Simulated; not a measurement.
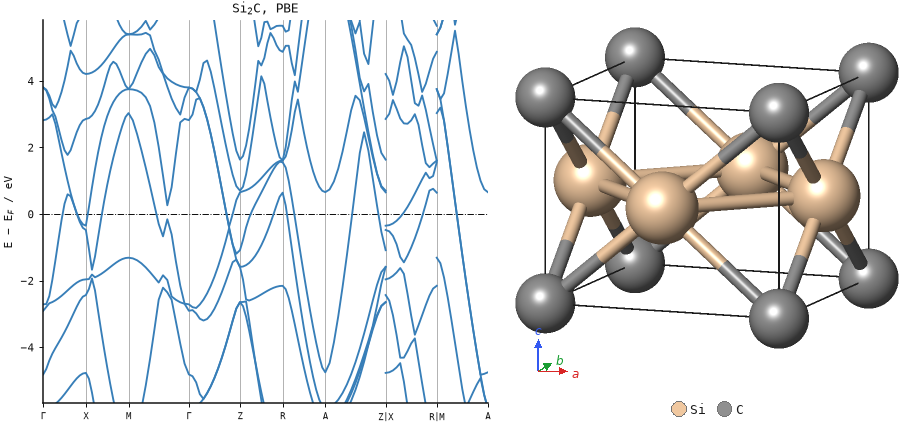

Band structure, beside the structure. Energies are counted from the Fermi level.

System: Si₂C, space group P4/mmm (No. 123), 3 atoms in the cell.

```yaml
crystal:
  lattice:
    - [3.48451, 0.00000, 0.00000]
    - [0.00000, 3.48451, 0.00000]
    - [0.00000, 0.00000, 2.90903]
  atoms:
    - { symbol: Si, position: [0.50000, 0.00000, 0.50000] }
    - { symbol: Si, position: [0.00000, 0.50000, 0.50000] }
    - { symbol: C, position: [0.00000, 0.00000, 0.00000] }
```

Computed with an electronic-structure code: DFT PBE, scalar-relativistic, plane waves, PAW, no spin polarisation, 14×14×16 k mesh, 420 eV cutoff.

Question: Is there a gap at the Fermi level?

Answer: A metal: 3 bands cross the Fermi level along this path.

Question: On which lines of the path do bands cross the Fermi level?

Answer: Bands cross the Fermi level on every line of the path.

Question: Which levels at Γ lie nearest to the Fermi level?

Answer: At Γ the nearest levels lie 2.71 eV below and 2.82 eV above the Fermi level.

The structure is an invented one, so it need not be a known or stable phase.

The PBE single point behind this (3 atoms in its input) needed 31 s (wall time) on one thread of Arm Neoverse V2, with a peak memory of 0.4 GiB. The command was `dft run input.yaml --threads 1 --pin off --max-ram 2560MiB --backend cpu --events-out ev --progress --plain --runs-dir out`. The host was shared, so the time is rough. The program was a development build.
